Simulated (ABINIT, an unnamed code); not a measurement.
# SnSe2 (P-3m1): Grüneisen parameters

Aim: how the phonons of SnSe2 (P-3m1) shift with volume.

Method: DFT LDA, scalar-relativistic, plane waves, HGH norm-conserving pseudopotentials, in ABINIT 10.8.3.

## Step 1: The starting structure

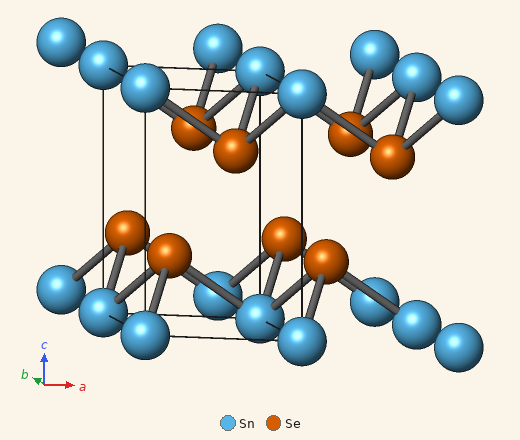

Start, viewed slightly off an axis; tin blue, selenium orange. 2×2×1 cells are drawn. Bonds to atoms that aren't drawn are left out. Some periodic images of atoms are drawn too.

As a file:

```cif
data_structure
_symmetry_space_group_name_H-M 'P 1'
_symmetry_Int_Tables_number 1
_cell_length_a 3.8066
_cell_length_b 3.8066
_cell_length_c 5.8664
_cell_angle_alpha 90.000
_cell_angle_beta 90.000
_cell_angle_gamma 120.000
_cell_volume 73.62
loop_
_atom_site_label
_atom_site_type_symbol
_atom_site_fract_x
_atom_site_fract_y
_atom_site_fract_z
_atom_site_occupancy
Sn1 Sn 0.00000 0.00000 0.00000 1
Se2 Se 0.33333 0.66667 0.26870 1
Se3 Se 0.66667 0.33333 0.73130 1
```

## Step 2: Relaxing the cell and atoms

The harmonic expansion needs vanishing forces, and a free crystal bears no stress, so cell and atoms are brought to rest. Stress is more sensitive to the basis than forces are: the last 3 Ha under the cutoff are smoothed with ecutsm, and the cutoff is raised above that of the later runs.

The starting cell comes from a relaxation made beforehand in the unnamed code (LDA, PseudoDojo NC).

relax.abi reads:

```
# relaxation
ionmov 2
optcell 2
dilatmx 1.08
ntime 40
tolmxf 1.0d-05
tolvrs 1.0d-14
prtwf 0
prtden 0
chksymtnons 0

# basis, mesh and filling
ecut 26.0
ecutsm 3.0
ixc 7
ngkpt 9 9 6
nshiftk 1
shiftk 0.0 0.0 0.0
istwfk *1
occopt 7
tsmear 0.001
nband 14
nstep 100
diemac 9.0
prtebands 0
prtgsr 0
useylm 1

# cell and atoms
acell 7.19346904 7.19346904 11.08581194
rprim 
    1.0 0.0 0.0
    -0.5 0.8660254038 0.0
    0.0 0.0 1.0
ntypat 2
znucl 50 34
natom 3
typat 1 2 2
xred 
    0.0 0.0 0.0
    1/3 2/3 0.2686979912
    2/3 1/3 0.7313020088
pp_dirpath "./pseudo"
pseudos "Sn.hgh, Se.hgh"
```

The run is started by

```bash
OMP_NUM_THREADS=1 mpirun -n 8 abinit relax.abi > relax.log
```

Numbers of over 12 decimals in the logs are rounded to 6 here.

relax.abo, the main output file:

```text
[banners, grids, parts of the stress and lines that vanish by symmetry left out]
- input  file    -> relax.abi
- output file    -> relax.abo
- root for input  files -> relaxi
[...]
Symmetries : space group P-3 m 1 (#164); Bravais hP (primitive hexag.)
[...]
mpw =        3988          nfft =       77760          nkpt =          62
[...]
== DATASET  1 ==================================================================
[...]
cutoff_energies: {ecut:  26.0, pawecutdg:  -1.0, }
[...]
Exchange-correlation functional for the present dataset will be:
  LDA: Perdew-Wang 92 LSD fit to Ceperley-Alder data - ixc=7
[...]
ETOT  1  -22.574002227893    -2.257E+01 3.206E-02 1.010E+02
 ETOT  2  -22.599408647061    -2.541E-02 6.341E-03 2.527E+01
 ETOT  3  -22.601587964491    -2.179E-03 4.657E-03 4.885E-01
 ETOT  4  -22.601648664639    -6.070E-05 4.615E-04 7.354E-02
 ETOT  5  -22.601652883583    -4.219E-06 1.792E-04 9.529E-04
[...]
At SCF step   11       vres2   =  4.10E-16 < tolvrs=  1.00E-14 =>converged.
[...]
sigma(1 1)=  2.33144686E-05  sigma(3 2)=  0.00000000E+00
  sigma(2 2)=  2.33144685E-05  sigma(3 1)=  0.00000000E+00
  sigma(3 3)=  2.43304985E-05  sigma(2 1)=  0.00000000E+00
[...]
convergence: {deltae: -2.416E-13, res2:  4.098E-16, residm:  3.889E-05, diffor: null, }
etotal    :  -2.26016530E+01
[...]
ETOT  1  -22.601672583858    -2.260E+01 1.044E-01 1.417E-01
[...]
At SCF step    9       vres2   =  9.62E-16 < tolvrs=  1.00E-14 =>converged.
[...]
sigma(1 1)=  1.75509011E-05  sigma(3 2)=  0.00000000E+00
  sigma(2 2)=  1.75509010E-05  sigma(3 1)=  0.00000000E+00
  sigma(3 3)=  1.68920256E-05  sigma(2 1)=  0.00000000E+00
[...]
convergence: {deltae: -2.984E-13, res2:  9.619E-16, residm:  1.427E-05, diffor: null, }
etotal    :  -2.26016826E+01
[...]
ETOT  1  -22.601632554022    -2.260E+01 3.225E+00 1.233E+00
[...]
At SCF step    9       vres2   =  6.21E-15 < tolvrs=  1.00E-14 =>converged.
[...]
sigma(1 1)=  7.70229305E-07  sigma(3 2)=  0.00000000E+00
  sigma(2 2)=  7.70229199E-07  sigma(3 1)=  0.00000000E+00
  sigma(3 3)= -4.36922091E-06  sigma(2 1)=  0.00000000E+00
[...]
convergence: {deltae:  1.492E-13, res2:  6.207E-15, residm:  1.050E-01, diffor: null, }
etotal    :  -2.26017179E+01
[...]
ETOT  1  -22.601718220058    -2.260E+01 3.591E-02 5.516E-04
[...]
At SCF step    7       vres2   =  6.98E-15 < tolvrs=  1.00E-14 =>converged.
[...]
sigma(1 1)=  8.71637161E-07  sigma(3 2)=  0.00000000E+00
  sigma(2 2)=  8.71637055E-07  sigma(3 1)=  0.00000000E+00
  sigma(3 3)= -4.02453696E-06  sigma(2 1)=  0.00000000E+00
[...]
convergence: {deltae:  2.167E-13, res2:  6.979E-15, residm:  1.957E-03, diffor: null, }
etotal    :  -2.26017183E+01
[...]
ETOT  1  -22.601655784258    -2.260E+01 3.682E-02 8.998E-01
[...]
sigma(1 1)=  2.90757891E-07  sigma(3 2)=  0.00000000E+00
  sigma(2 2)=  2.90757785E-07  sigma(3 1)=  0.00000000E+00
[...]
convergence: {deltae: -1.847E-13, res2:  8.549E-15, residm:  2.309E-08, diffor: null, }
etotal    :  -2.26017243E+01
[...]
ETOT  1  -22.601713272143    -2.260E+01 8.113E-04 1.718E-01
[...]
convergence: {deltae:  8.882E-14, res2:  7.438E-16, residm:  1.161E-11, diffor: null, }
etotal    :  -2.26017253E+01
[...]
ETOT  1  -22.601718854835    -2.260E+01 6.786E-07 1.026E-01
[...]
convergence: {deltae: -2.096E-13, res2:  2.846E-16, residm:  5.349E-10, diffor: null, }
etotal    :  -2.26017260E+01
[...]
ETOT  1  -22.601721648002    -2.260E+01 1.653E-07 6.890E-02
[...]
convergence: {deltae: -4.263E-14, res2:  2.398E-16, residm:  2.068E-09, diffor: null, }
etotal    :  -2.26017266E+01
[...]
ETOT  1  -22.601719149621    -2.260E+01 8.444E-07 1.072E-01
[...]
convergence: {deltae: -1.172E-13, res2:  9.048E-16, residm:  1.618E-08, diffor: null, }
etotal    :  -2.26017276E+01
[...]
ETOT  1  -22.601726575097    -2.260E+01 7.445E-07 1.367E-02
[...]
convergence: {deltae:  1.634E-13, res2:  3.032E-16, residm:  3.138E-07, diffor: null, }
etotal    :  -2.26017280E+01
[...]
ETOT  1  -22.601727930191    -2.260E+01 2.830E-07 3.323E-03
[...]
At SCF step    9       vres2   =  4.19E-17 < tolvrs=  1.00E-14 =>converged.
[...]
sigma(2 2)= -1.75455859E-07  sigma(3 1)=  0.00000000E+00
  sigma(3 3)= -2.12946671E-07  sigma(2 1)=  0.00000000E+00
[...]
convergence: {deltae:  1.990E-13, res2:  4.187E-17, residm:  4.027E-09, diffor: null, }
etotal    :  -2.26017282E+01
[...]
ETOT  1  -22.601728039324    -2.260E+01 4.491E-08 1.734E-03
[...]
ETOT  7  -22.601728160951     8.527E-14 1.401E-11 1.298E-13
 ETOT  8  -22.601728160951    -6.395E-14 1.427E-11 9.378E-16
 At SCF step    8       vres2   =  9.38E-16 < tolvrs=  1.00E-14 =>converged.
[...]
sigma(1 1)=  2.40521247E-10  sigma(3 2)=  0.00000000E+00
  sigma(2 2)=  2.40415912E-10  sigma(3 1)=  0.00000000E+00
  sigma(3 3)= -1.93763723E-08  sigma(2 1)=  0.00000000E+00
[...]
convergence: {deltae: -6.395E-14, res2:  9.378E-16, residm:  1.427E-11, diffor: null, }
etotal    :  -2.26017282E+01
[...]
At Broyd/MD step  12, gradients are converged :
[...]
sigma(1 1)=  2.40521247E-10  sigma(3 2)=  0.00000000E+00
  sigma(2 2)=  2.40415912E-10  sigma(3 1)=  0.00000000E+00
  sigma(3 3)= -1.93763723E-08  sigma(2 1)=  0.00000000E+00
[...]
- sigma(1 1)=  7.07637940E-06  sigma(3 2)=  0.00000000E+00
- sigma(2 2)=  7.07328034E-06  sigma(3 1)=  0.00000000E+00
- sigma(3 3)= -5.70072555E-04  sigma(2 1)=  0.00000000E+00
[...]
fcart     -0.0000000000E+00  1.1569903800E-28 -0.0000000000E+00
           strten      2.4052124702E-10  2.4041591200E-10 -1.9376372304E-08
================================================================================

[key lines of the parts left out:]
pressure_GPa:   1.8531E-04
Total energy (etotal) [Ha]= -2.26017281609512E+01
```

Wall time 70 s (8 MPI ranks of AMD EPYC 9R45, shared host).

Relaxation path:

```tsv
step	energy less that of the first step (eV)	largest force (eV/Å)	volume (Å³)
1	0.0000	0.1091	73.62
2	-0.0008	0.0829	73.46
3	-0.0018	0.0079	73.02
4	-0.0018	0.0089	73.03
5	-0.0019	0.0224	73.17
6	-0.0020	0.0195	73.19
7	-0.0020	0.0136	73.19
8	-0.0020	0.0075	73.21
9	-0.0020	0.0003	73.27
10	-0.0020	0.0027	73.33
11	-0.0020	0.0011	73.35
12	-0.0020	0.0002	73.36
```

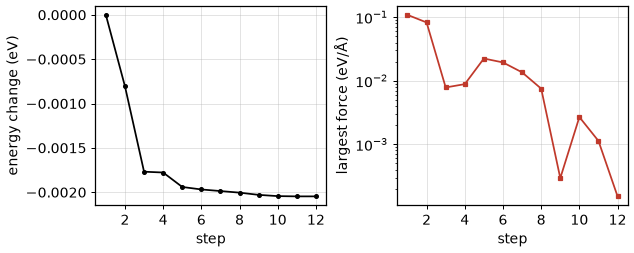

Energy and largest force along the relaxation.

```tsv
conventional cell, symmetrised	before	after	change
a (Å)	3.807	3.792	-0.4 %
b (Å)	3.807	3.792	-0.4 %
c (Å)	5.866	5.890	+0.4 %
volume (Å³/atom)	24.54	24.45	-0.4 %
```

The atoms that moved most (Å, as changes of fractional coordinates times the final cell):

```tsv
atom	dx	dy	dz	length
Se2	0.000	0.000	-0.014	0.014
Se3	0.000	0.000	0.014	0.014
```

Final coordinates:

```xyz
3
Lattice="3.7922 0.0000 0.0000 -1.8961 3.2841 0.0000 0.0000 0.0000 5.8901" Properties=species:S:1:pos:R:3 pbc="T T T"
Sn    0.0000    0.0000    0.0000
Se    0.0000    2.1894    1.5689
Se    1.8961    1.0947    4.3212
```

Numbers from this step:

| Property | Result |
| --- | --- |
| volume per atom | 24.45 Å³ |
| pressure | 1.85e-4 GPa |
| gap on the k-mesh | 0.2114 eV |

The volume changes by -0.4 % from the cell with which this run began.

## Step 3: Self-consistent run for the response

The response is built on these wavefunctions, so the potential is converged far more tightly than an energy would need. Occupations are smeared.

gs.abi reads:

```
# ground state
tolvrs 1.0d-16
prtden 1
prtwf 1

# basis, mesh and filling
ecut 20.0
ixc 7
ngkpt 9 9 6
nshiftk 1
shiftk 0.0 0.0 0.0
istwfk *1
occopt 7
tsmear 0.001
nband 14
nstep 100
diemac 9.0
prtebands 0
prtgsr 0
useylm 1

# cell and atoms
acell 7.166176297 7.166176297 11.13070691
rprim 
    1.0 0.0 0.0
    -0.5 0.8660254038 0.0
    0.0 0.0 1.0
ntypat 2
znucl 50 34
natom 3
typat 1 2 2
xred 
    0.0 0.0 0.0
    1/3 2/3 0.2663685906
    2/3 1/3 0.7336314094
pp_dirpath "./pseudo"
pseudos "Sn.hgh, Se.hgh"
```

The run is started by

```bash
OMP_NUM_THREADS=1 mpirun -n 8 abinit gs.abi > gs.log
```

gs.abo, the main output file:

```text
[banners, grids, parts of the stress and lines that vanish by symmetry left out]
- input  file    -> gs.abi
- output file    -> gs.abo
- root for input  files -> gsi
[...]
Symmetries : space group P-3 m 1 (#164); Bravais hP (primitive hexag.)
[...]
mpw =        2141          nfft =       43200          nkpt =          62
[...]
== DATASET  1 ==================================================================
[...]
cutoff_energies: {ecut:  20.0, pawecutdg:  -1.0, }
[...]
Exchange-correlation functional for the present dataset will be:
  LDA: Perdew-Wang 92 LSD fit to Ceperley-Alder data - ixc=7
[...]
ETOT  1  -22.571936299550    -2.257E+01 3.015E-02 5.323E+01
 ETOT  2  -22.595586451312    -2.365E-02 1.126E-03 1.291E+01
 ETOT  3  -22.597536417445    -1.950E-03 7.860E-04 2.588E-01
 ETOT  4  -22.597594512133    -5.809E-05 2.407E-04 4.251E-02
 ETOT  5  -22.597598849813    -4.338E-06 1.257E-04 4.555E-04
[...]
ETOT 11  -22.597598929425     9.592E-14 3.156E-05 2.794E-16
 ETOT 12  -22.597598929425     7.105E-14 3.839E-05 4.657E-18
 At SCF step   12       vres2   =  4.66E-18 < tolvrs=  1.00E-16 =>converged.
[...]
sigma(1 1)=  3.77628943E-05  sigma(3 2)=  0.00000000E+00
  sigma(2 2)=  3.77628942E-05  sigma(3 1)=  0.00000000E+00
  sigma(3 3)=  3.82876090E-05  sigma(2 1)=  0.00000000E+00
[...]
convergence: {deltae:  7.105E-14, res2:  4.657E-18, residm:  3.839E-05, diffor: null, }
etotal    :  -2.25975989E+01
[...]
sigma(1 1)=  3.77628943E-05  sigma(3 2)=  0.00000000E+00
  sigma(2 2)=  3.77628942E-05  sigma(3 1)=  0.00000000E+00
  sigma(3 3)=  3.82876090E-05  sigma(2 1)=  0.00000000E+00
[...]
- sigma(1 1)=  1.11102271E+00  sigma(3 2)=  0.00000000E+00
- sigma(2 2)=  1.11102270E+00  sigma(3 1)=  0.00000000E+00
- sigma(3 3)=  1.12646035E+00  sigma(2 1)=  0.00000000E+00
[...]
fcart      5.0099153050E-29 -2.8924759499E-29 -0.0000000000E+00
           strten      3.7762894292E-05  3.7762894186E-05  3.8287609006E-05
================================================================================

[key lines of the parts left out:]
pressure_GPa:  -1.1162E+00
```

It took 4.7 s on 8 MPI ranks; 36 s of CPU time.

Numbers from this step:

```yaml
pressure: -1.116 GPa
gap_on_the_k_mesh: 0.2101 eV
```

The cell stands at -1.1 GPa: the relaxation ran with a smoothed and higher cutoff, and the difference is a stress of the finite basis.

[end of part 1 of 6]

[Host names and launcher messages were left out of these logs when they were recorded.]

[Logs are printed without paths, hosts, clocks, repeated set-up lines and the standing remarks that a program may print on its own settings, such as how far it seeks lower states.]

[Hosts, paths, dates, database ids (printed as entryN), source tags and the programs' standing remarks are cut or masked in the printed files.]
